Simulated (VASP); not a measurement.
# Tm: which moments are parallel?

Tm (space group P6₃/mmc, No. 194). Collinear spins, PBE in VASP. Arrows show the moments; their direction in space is only a way to draw them. Thin lines mark a cell that repeats in the calculation.

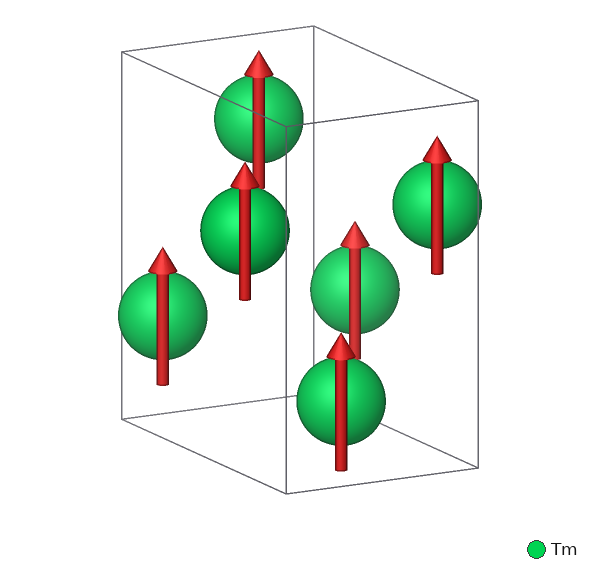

The Tm atoms carry 1.23 μB each, as VASP attributes them to the atoms. All Tm moments point the same way: the order is ferromagnetic. One run doesn't tell whether another order has a lower energy.

Cost of the run (VASP, SCF, PBE, spin-polarised, Tm, 4 atoms, k-mesh 6×6×3, cutoff 420 eV): 7.1 min of wall time on 1 MPI rank of Intel Xeon 6975P-C (Granite Rapids), shared host.
